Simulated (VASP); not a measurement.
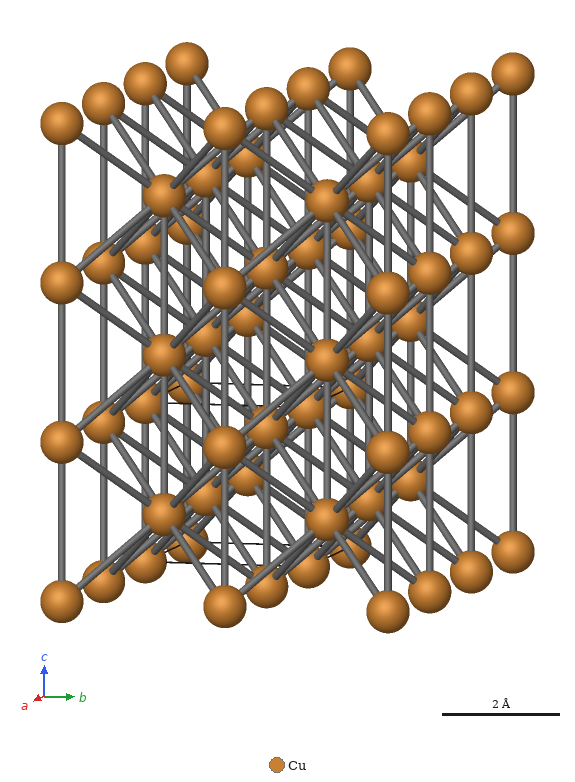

**Figure 1.** The structure as given in the input (ball-and-stick view of the cell 2 times as large as that of the calculation, set on its symmetry axes, repeated 3 × 2 × 3, seen slightly off an axis).

**Cu: geometry relaxation (part 1 of 3)**

The run: geometry relaxation of Cu (I4/mmm, 1 atom in the cell). Method and program: Kohn-Sham DFT of a periodic cell, r2SCAN with rVV10, VASP PAW PBE potentials, recommended, no spin polarisation (VASP 6.6.1).

The structure derives from a Materials Project entry.

INCAR
```
SYSTEM = Cu
ALGO     = Normal         ! electronic algorithm
BPARAM   = 11.95        
CPARAM   = 0.0093       
EDIFF    = 1E-7           ! SCF threshold, eV
EDIFFG   = -0.005         ! ionic threshold
ENCUT    = 600            ! plane-wave cutoff, eV
IBRION   = 2              ! ionic algorithm
ISIF     = 3              ! what is computed and relaxed
ISMEAR   = 0              ! smearing method
IVDW_NL  = 2            
LASPH    = .True.         ! aspherical terms in the spheres
LCHARG   = .False.        ! write CHGCAR
LMIXTAU  = .True.       
LREAL    = .False.        ! projectors in reciprocal space
LUSE_VDW = .True.       
LWAVE    = .False.        ! write WAVECAR
METAGGA  = R2SCAN         ! meta-GGA
NELM     = 80             ! most SCF steps
NSW      = 90             ! ionic steps
PREC     = Accurate       ! precision mode
SIGMA    = 0.1            ! smearing width, eV
```

KPOINTS
```
k-points
0
Gamma
  20 20 20
  0 0 0
```

POSCAR
```
Cu
1.0
   -1.4427933200      1.4427933200      1.3760814500
    1.4427933200     -1.4427933200      1.3760814500
    1.4427933200      1.4427933200     -1.3760814500
Cu
1
Direct
    0.0000000000      0.0000000000      0.0000000000
```

Run as:
```bash
cat potpaw_PBE.64/Cu/POTCAR > POTCAR
mpirun -np 1 vasp_std > vasp.out
```

OSZICAR
```
N       E                     dE             d eps       ncg     rms          rms(c)
DAV:   1     0.317343835029E+02    0.31734E+02   -0.63599E+03 11867   0.235E+03
DAV:   2    -0.125338842999E+02   -0.44268E+02   -0.42286E+02 11683   0.213E+02
DAV:   3    -0.130741044692E+02   -0.54022E+00   -0.53866E+00 13126   0.340E+01
DAV:   4    -0.130787461195E+02   -0.46417E-02   -0.46409E-02 13500   0.289E+00
DAV:   5    -0.130788159716E+02   -0.69852E-04   -0.69852E-04 13051   0.294E-01    0.790E+00
DAV:   6    -0.110933663397E+02    0.19854E+01   -0.28031E+01 12265   0.131E+02    0.571E+00
DAV:   7    -0.105114253893E+02    0.58194E+00   -0.57936E+00 12334   0.565E+01    0.579E-01
DAV:   8    -0.105042609066E+02    0.71645E-02   -0.10244E-01 13295   0.768E+00    0.900E-01
DAV:   9    -0.104998094187E+02    0.44515E-02   -0.15730E-01 14181   0.931E+00    0.128E-01
DAV:  10    -0.105001050802E+02   -0.29566E-03   -0.10332E-03 12056   0.677E-01    0.114E-01
DAV:  11    -0.105000998069E+02    0.52733E-05   -0.45380E-04 17174   0.409E-01    0.493E-02
DAV:  12    -0.105000746160E+02    0.25191E-04   -0.38317E-04 12390   0.415E-01    0.127E-02
DAV:  13    -0.105000976760E+02   -0.23060E-04   -0.87575E-05 12218   0.154E-01    0.100E-02
DAV:  14    -0.105000980067E+02   -0.33071E-06   -0.78254E-06 13067   0.526E-02    0.182E-03
DAV:  15    -0.105000994239E+02   -0.14171E-05   -0.62962E-07 11683   0.173E-02    0.145E-04
DAV:  16    -0.105000988435E+02    0.58038E-06   -0.31506E-08  6449   0.301E-03    0.516E-05
DAV:  17    -0.105000991289E+02   -0.28541E-06   -0.64434E-09  5837   0.177E-03    0.187E-05
DAV:  18    -0.105000991060E+02    0.22973E-07   -0.80763E-10  5816   0.536E-04
   1 F= -.10500099E+02 E0= -.10498957E+02  d E =-.105001E+02
       N       E                     dE             d eps       ncg     rms          rms(c)
DAV:   1    -0.105162592127E+02   -0.16160E-01   -0.31245E-01 12137   0.148E+01    0.105E+00
DAV:   2    -0.105047350425E+02    0.11524E-01   -0.25440E-01 12204   0.116E+01    0.429E-01
DAV:   3    -0.105004605308E+02    0.42745E-02   -0.47057E-02 12308   0.494E+00    0.171E-01
DAV:   4    -0.104999852251E+02    0.47531E-03   -0.35396E-03 14822   0.920E-01    0.580E-02
DAV:   5    -0.105001473430E+02   -0.16212E-03   -0.75847E-04 12454   0.523E-01    0.411E-03
DAV:   6    -0.105001440424E+02    0.33006E-05   -0.30689E-05 13846   0.108E-01    0.786E-03
DAV:   7    -0.105001461699E+02   -0.21275E-05   -0.45938E-06 12605   0.447E-02    0.189E-03
DAV:   8    -0.105001453721E+02    0.79780E-06   -0.67888E-07 11971   0.136E-02    0.131E-04
DAV:   9    -0.105001457868E+02   -0.41471E-06   -0.25246E-08  6028   0.261E-03    0.738E-05
DAV:  10    -0.105001456209E+02    0.16588E-06   -0.12959E-08  5804   0.288E-03    0.225E-04
DAV:  11    -0.105001456883E+02   -0.67370E-07   -0.10964E-08  5797   0.216E-03
   2 F= -.10500146E+02 E0= -.10499015E+02  d E =-.465823E-04
       N       E                     dE             d eps       ncg     rms          rms(c)
DAV:   1    -0.105036177573E+02   -0.34721E-02   -0.67127E-02 12131   0.693E+00    0.479E-01
DAV:   2    -0.105012375717E+02    0.23802E-02   -0.52366E-02 12215   0.525E+00    0.192E-01
DAV:   3    -0.105003105231E+02    0.92705E-03   -0.96925E-03 12305   0.225E+00    0.802E-02
DAV:   4    -0.105001993936E+02    0.11113E-03   -0.79733E-04 15197   0.448E-01    0.278E-02
DAV:   5    -0.105002203234E+02   -0.20930E-04   -0.15461E-04 12535   0.240E-01    0.127E-03
DAV:   6    -0.105002226605E+02   -0.23371E-05   -0.40369E-06 14303   0.376E-02    0.355E-03
DAV:   7    -0.105002223949E+02    0.26556E-06   -0.86085E-07 11943   0.191E-02    0.957E-04
DAV:   8    -0.105002228340E+02   -0.43908E-06   -0.16771E-07  6204   0.708E-03    0.898E-05
DAV:   9    -0.105002226498E+02    0.18422E-06   -0.76773E-09  5804   0.159E-03    0.645E-05
DAV:  10    -0.105002227236E+02   -0.73769E-07   -0.19107E-09  5787   0.901E-04
   3 F= -.10500223E+02 E0= -.10499087E+02  d E =-.123618E-03
       N       E                     dE             d eps       ncg     rms          rms(c)
DAV:   1    -0.105002954559E+02   -0.72806E-04   -0.13911E-03 12133   0.993E-01    0.692E-02
DAV:   2    -0.105002328630E+02    0.62593E-04   -0.11035E-03 12216   0.763E-01    0.280E-02
DAV:   3    -0.105002219881E+02    0.10875E-04   -0.20418E-04 12215   0.326E-01    0.115E-02
DAV:   4    -0.105002209022E+02    0.10859E-05   -0.16301E-05 14859   0.635E-02    0.397E-03
DAV:   5    -0.105002223948E+02   -0.14926E-05   -0.32608E-06 12076   0.347E-02    0.195E-04
DAV:   6    -0.105002220749E+02    0.31989E-06   -0.93163E-08  6129   0.596E-03    0.521E-04
DAV:   7    -0.105002221654E+02   -0.90444E-07   -0.28113E-08  5784   0.363E-03
   4 F= -.10500222E+02 E0= -.10499087E+02  d E =-.123059E-03
       N       E                     dE             d eps       ncg     rms          rms(c)
DAV:   1    -0.105002243904E+02   -0.23154E-05   -0.45763E-05 12041   0.181E-01    0.126E-02
DAV:   2    -0.105002248609E+02   -0.47050E-06   -0.36367E-05 12121   0.139E-01    0.508E-03
DAV:   3    -0.105002228369E+02    0.20240E-05   -0.67301E-06 10922   0.592E-02    0.209E-03
DAV:   4    -0.105002225716E+02    0.26526E-06   -0.53027E-07  6480   0.115E-02    0.716E-04
DAV:   5    -0.105002224263E+02    0.14533E-06   -0.11563E-07  5822   0.704E-03    0.555E-05
DAV:   6    -0.105002224927E+02   -0.66454E-07   -0.78143E-09  5775   0.174E-03
   5 F= -.10500222E+02 E0= -.10499087E+02  d E =-.123387E-03
       N       E                     dE             d eps       ncg     rms          rms(c)
DAV:   1    -0.105002466832E+02   -0.24257E-04   -0.69285E-04 12968   0.348E-01    0.312E-02
DAV:   2    -0.105002333744E+02    0.13309E-04   -0.10094E-05 14521   0.749E-02    0.184E-02
DAV:   3    -0.105002262491E+02    0.71253E-05   -0.97971E-06 13055   0.938E-02    0.362E-03
DAV:   4    -0.105002287561E+02   -0.25069E-05   -0.27166E-06 12680   0.297E-02    0.810E-04
DAV:   5    -0.105002287588E+02   -0.27637E-08   -0.20672E-08  6835   0.216E-03
   6 F= -.10500229E+02 E0= -.10499095E+02  d E =-.626610E-05
       N       E                     dE             d eps       ncg     rms          rms(c)
DAV:   1    -0.105004048288E+02   -0.17607E-03   -0.62454E-03 12983   0.104E+00    0.937E-02
DAV:   2    -0.105002820234E+02    0.12281E-03   -0.91911E-05 14351   0.224E-01    0.552E-02
DAV:   3    -0.105002292605E+02    0.52763E-04   -0.88658E-05 13009   0.281E-01    0.106E-02
DAV:   4    -0.105002427526E+02   -0.13492E-04   -0.24302E-05 12649   0.875E-02    0.244E-03
DAV:   5    -0.105002428543E+02   -0.10168E-06   -0.21359E-07 11859   0.649E-03    0.224E-03
DAV:   6    -0.105002426715E+02    0.18279E-06   -0.49955E-08  6083   0.943E-03    0.607E-04
DAV:   7    -0.105002431587E+02   -0.48721E-06   -0.99406E-08  8244   0.358E-03    0.112E-04
DAV:   8    -0.105002430778E+02    0.80849E-07   -0.49612E-09  5790   0.146E-03
   7 F= -.10500243E+02 E0= -.10499112E+02  d E =-.205851E-04
       N       E                     dE             d eps       ncg     rms          rms(c)
DAV:   1    -0.105008978014E+02   -0.65464E-03   -0.25041E-02 12996   0.209E+00    0.187E-01
DAV:   2    -0.105004054300E+02    0.49237E-03   -0.36029E-04 14423   0.446E-01    0.110E-01
DAV:   3    -0.105002066387E+02    0.19879E-03   -0.34567E-04 13088   0.558E-01    0.204E-02
DAV:   4    -0.105002498988E+02   -0.43260E-04   -0.92899E-05 12718   0.170E-01    0.485E-03
DAV:   5    -0.105002503577E+02   -0.45884E-06   -0.81105E-07 12437   0.126E-02    0.447E-03
DAV:   6    -0.105002500407E+02    0.31696E-06   -0.22056E-07 11769   0.189E-02    0.125E-03
DAV:   7    -0.105002510865E+02   -0.10458E-05   -0.40497E-07 12260   0.754E-03    0.250E-04
DAV:   8    -0.105002509091E+02    0.17735E-06   -0.70068E-09  5900   0.149E-03    0.110E-04
DAV:   9    -0.105002508521E+02    0.57021E-07   -0.26404E-09  5791   0.102E-03
   8 F= -.10500251E+02 E0= -.10499120E+02  d E =-.283594E-04
```

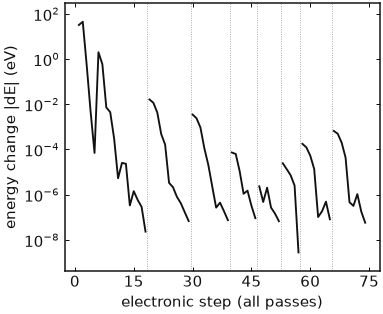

**Figure 2.** Convergence of the self-consistent field: energy change |dE| against the electronic step. Each stretch between dotted lines is the SCF of one geometry step of a relaxation. The 8 ionic steps take 5 to 18 electronic steps each. The density is held fixed in the first few steps, and dE rises again when its update begins.

Parts of OUTCAR
```
SYSTEM = Cu
   BPARAM = 11.95
   EDIFF = 1E-7
   EDIFFG = -0.005
   ENCUT = 600
   IBRION = 2
   ISIF = 3
   ISMEAR = 0
   IVDW_NL = 2
   LASPH = .True.
   LREAL = .False.
   METAGGA = R2SCAN
   NELM = 80
   NSW = 90
   PREC = Accurate

 ion  position               nearest neighbor table
   1  0.000  0.000  0.000-

  LATTYP: Found a body centered tetragonal cell.
 ALAT       =     2.8855866400
 C/A-ratio  =     0.9537620052

  Lattice vectors:

 A1 = (  -1.4427933200,   1.4427933200,   1.3760814500)
 A2 = (   1.4427933200,  -1.4427933200,   1.3760814500)
 A3 = (   1.4427933200,   1.4427933200,  -1.3760814500)

Analysis of symmetry for initial positions (statically):
=====================================================================
 Subroutine PRICEL returns:
 Original cell was already a primitive cell.

 Routine SETGRP: Setting up the symmetry group for a
 body centered tetragonal supercell.

 Subroutine GETGRP returns: Found 16 space group operations
 (whereof 16 operations were pure point group operations)
 out of a pool of 16 trial point group operations.

The static configuration has the point symmetry D_4h.

Analysis of symmetry for dynamics (positions and initial velocities):
=====================================================================
 Subroutine PRICEL returns:
 Original cell was already a primitive cell.

 Routine SETGRP: Setting up the symmetry group for a
 body centered tetragonal supercell.

 Subroutine GETGRP returns: Found 16 space group operations
 (whereof 16 operations were pure point group operations)
 out of a pool of 16 trial point group operations.

The dynamic configuration has the point symmetry D_4h.

 Subroutine INISYM returns: Found 16 space group operations
 (whereof 16 operations are pure point group operations),
 and found     1 'primitive' translations

----------------------------------------------------------------------------------------

                                     Primitive cell

  volume of cell :      11.4581

  direct lattice vectors                    reciprocal lattice vectors
    -1.442793320  1.442793320  1.376081450     0.000000000  0.346549983  0.363350585
     1.442793320 -1.442793320  1.376081450     0.346549983  0.000000000  0.363350585
     1.442793320  1.442793320 -1.376081450     0.346549983  0.346549983  0.000000000

  length of vectors
     2.461078074  2.461078074  2.461078074     0.502116060  0.502116060  0.490095685

  position of ions in fractional coordinates (direct lattice)
     0.000000000  0.000000000  0.000000000

  ion indices of the primitive-cell ions
   primitive index   ion index
                 1           1

----------------------------------------------------------------------------------------

 KPOINTS: k-points

Automatic generation of k-mesh.
 Grid dimensions read from file:
 generate k-points for:   20   20   20

 Generating k-lattice:

  Cartesian coordinates                     Fractional coordinates (reciprocal lattice)
     0.000000000  0.017327499  0.018167529     0.050000000 -0.000000000  0.000000000
     0.017327499  0.000000000  0.018167529    -0.000000000  0.050000000  0.000000000
     0.017327499  0.017327499  0.000000000     0.000000000  0.000000000  0.050000000

  Length of vectors
     0.025105803  0.025105803  0.024504784

  Shift w.r.t. Gamma in fractional coordinates (k-lattice)
     0.000000000  0.000000000  0.000000000

 Subroutine IBZKPT returns following result:
 ===========================================

 Found    641 irreducible k-points:

 Following reciprocal coordinates:
            Coordinates               Weight
  0.000000  0.000000  0.000000      1.000000
  0.050000 -0.000000  0.000000      8.000000
  0.100000 -0.000000  0.000000      8.000000
  0.150000 -0.000000  0.000000      8.000000
  0.200000 -0.000000  0.000000      8.000000
  0.250000 -0.000000  0.000000      8.000000
  0.300000 -0.000000  0.000000      8.000000
  0.350000 -0.000000  0.000000      8.000000
  0.400000 -0.000000  0.000000      8.000000
  0.450000 -0.000000  0.000000      8.000000
  0.500000 -0.000000  0.000000      4.000000
  0.050000  0.050000  0.000000      8.000000
  0.100000  0.050000  0.000000     16.000000
  0.150000  0.050000  0.000000     16.000000
  0.200000  0.050000  0.000000     16.000000
  0.250000  0.050000  0.000000     16.000000
  0.300000  0.050000  0.000000     16.000000
  0.350000  0.050000  0.000000     16.000000
  0.400000  0.050000  0.000000     16.000000
  0.450000  0.050000  0.000000     16.000000
  0.500000  0.050000  0.000000     16.000000
 -0.450000  0.050000 -0.000000     16.000000
 -0.400000  0.050000 -0.000000     16.000000
 -0.350000  0.050000  0.000000     16.000000
 [... further k-points ...]
   k-points           NKPTS =    641   k-points in BZ     NKDIM =    641   number of bands    NBANDS=      9
   number of dos      NEDOS =    301   number of ions     NIONS =      1
   total plane-waves  NPLWV =   8000
   dimension x,y,z NGX =    20 NGY =   20 NGZ =   20
   dimension x,y,z NGXF=    40 NGYF=   40 NGZF=   40
   ions per type =               1
   NGX,Y,Z   is equivalent  to a cutoff of  13.51, 13.51, 13.51 a.u.
   NGXF,Y,Z  is equivalent  to a cutoff of  27.02, 27.02, 27.02 a.u.
 SYSTEM =  Cu
   PREC   = accura    normal or accurate (medium, high low for compatibility)
   ISTART =      0    job   : 0-new  1-cont  2-samecut
   ICHARG =      2    charge: 1-file 2-atom 10-const
   ISPIN  =      1    spin polarized calculation?
   LNONCOLLINEAR =      F non collinear calculations
   LSORBIT =      F    spin-orbit coupling
   LASPH  =      T    aspherical Exc in radial PAW
   ENCUT  =  600.0 eV  44.10 Ry    6.64 a.u.   4.92  4.92  4.92*2*pi/ulx,y,z
   NELM   =     80;   NELMIN=  2; NELMDL= -5     # of ELM steps
   EDIFF  = 0.1E-06   stopping-criterion for ELM
   LREAL  =      F    real-space projection
   EDIFFG = -.5E-02   stopping-criterion for IOM
   NSW    =     90    number of steps for IOM
   IBRION =      2    ionic relax: 0-MD 1-quasi-New 2-CG
   NFREE  =      1    steps in history (QN), initial steepest desc. (CG)
   ISIF   =      3    stress and relaxation
   ISYM   =      2    0-nonsym 1-usesym 2-fastsym
   POTIM  = 0.5000    time-step for ionic-motion
   TEBEG  =    0.0;   TEEND  =   0.0 temperature during run
   PSTRESS=    0.0 pullay stress
   NELECT =      11.0000    total number of electrons
   NUPDOWN=      -1.0000    fix difference up-down
   EMIN   =  10.00;   EMAX   =-10.00  energy-range for DOS
   EFERMI =   0.00;   METHOD = LEGACY
   ISMEAR =     0;   SIGMA  =   0.10  broadening in eV -4-tet -1-fermi 0-gaus
   EFERMI_NEDOS =   21; number of points for ismear=-14 and -15
   IALGO  =     38    algorithm
   IMIX   =      4    mixing-type and parameters
     AMIX     =   0.40;   BMIX     =  1.00
     AMIX_MAG =   1.60;   BMIX_MAG =  1.00
  volume/ion in A,a.u.               =      11.46        77.32
  Fermi-wavevector in a.u.,A,eV,Ry     =   1.614984  3.051878 35.486359  2.608174
  Thomas-Fermi vector in A             =   2.709805
   LORBIT       =      0    0 simple, 1 ext, 2 COOP (PROOUT), +10 PAW based schemes
   METAGGA = R2SCAN    functional components
   LHFCALC =     F    Hartree Fock is set to
   AEXX    =    0.0000 exact exchange contribution
   IVDW_NL    =     2    kernel type
   BPARAM     =11.9500
   IVDW    =     0    specifies the selected vdW correction
   LEPSILON=     F    determine dielectric tensor
   LRPA    =     F    only Hartree local field effects (RPA)
 conjugate gradient relaxation of ions
 non-spin polarized calculation
 Gauss-broadening in eV      SIGMA  =   0.10
  energy-cutoff  :      600.00
  volume of cell :       11.46
 maximum number of plane-waves:       400
   NGX =  9   NGY =  9   NGZ =  9

--------------------------------------- Ionic step        1  -------------------------------------------

 number of electron      11.0000000 magnetization

 Free energy of the ion-electron system (eV)
  ---------------------------------------------------
  ext. energy  EPLUGINS =         0.00000000
  ---------------------------------------------------
  free energy    TOTEN  =       -10.50009911 eV

  energy without entropy =      -10.49781450  energy(sigma->0) =      -10.49895680

------------------------ aborting loop because EDIFF is reached ----------------------------------------

  FORCE on cell =-STRESS in cart. coord.  units (eV):
  Direction    XX          YY          ZZ          XY          YZ          ZX
  --------------------------------------------------------------------------------------
  -------------------------------------------------------------------------------------
  Total       -0.0507200     -0.0507200     -0.0687598      0.0000000      0.0000000      0.0000000
  in kB       -7.0921378     -7.0921378     -9.6146286      0.0000000      0.0000000      0.0000000
  external PRESSURE =      -7.9329681 kB  Pullay stress =       0.0000000 kB

 VOLUME and BASIS-vectors are now :
 -----------------------------------------------------------------------------
  energy-cutoff  :      600.00
  volume of cell :       11.46
      direct lattice vectors                 reciprocal lattice vectors
    -1.442793320  1.442793320  1.376081450     0.000000000  0.346549983  0.363350585
     1.442793320 -1.442793320  1.376081450     0.346549983  0.000000000  0.363350585
     1.442793320  1.442793320 -1.376081450     0.346549983  0.346549983  0.000000000

 POSITION                                       TOTAL-FORCE (eV/Angst)
```

Time and hardware: the VASP run behind this took 24 min of wall time on one MPI rank of Intel Xeon Platinum 8488C (Sapphire Rapids). The host was shared with other jobs.
